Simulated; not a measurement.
# Relaxation around Sc on the Mg site in MgO

Sc on the Mg site in MgO, a crystal with space group Fm3̄m: charge state −1, in a supercell of 54 atoms whose total spin moment was set to 2 μB. The atoms were relaxed with r²SCAN.

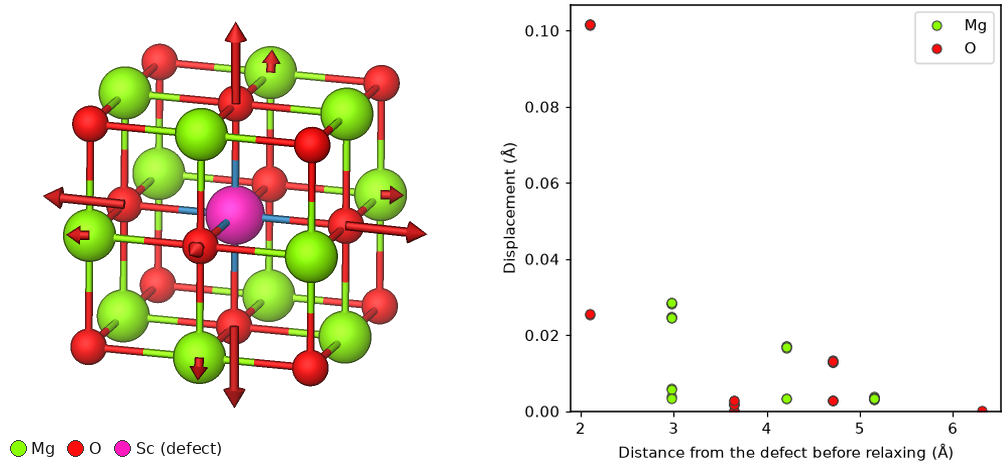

Left: the surroundings of the defect before relaxing, with arrows 15 times as long as the displacements. Right: how far each other atom moves.

The nearest neighbours of the Sc atom are six O. Their distance from it grows from 2.10 to 2.18 Å on average. They don't all do so alike: afterwards they lie between 2.13 and 2.21 Å away. The largest displacement of another atom is 0.10 Å; beyond 4.5 Å, half the shortest distance between a defect and its periodic image, no atom moves by more than 0.02 Å.

Run time: 4.6 min on 4 threads of Arm Neoverse V1, shared host (relaxation of atoms, r2SCAN, spin-polarised, Mg26ScO27, 54 atoms, charge -1, k-mesh 1×1×1, cutoff 500 eV).
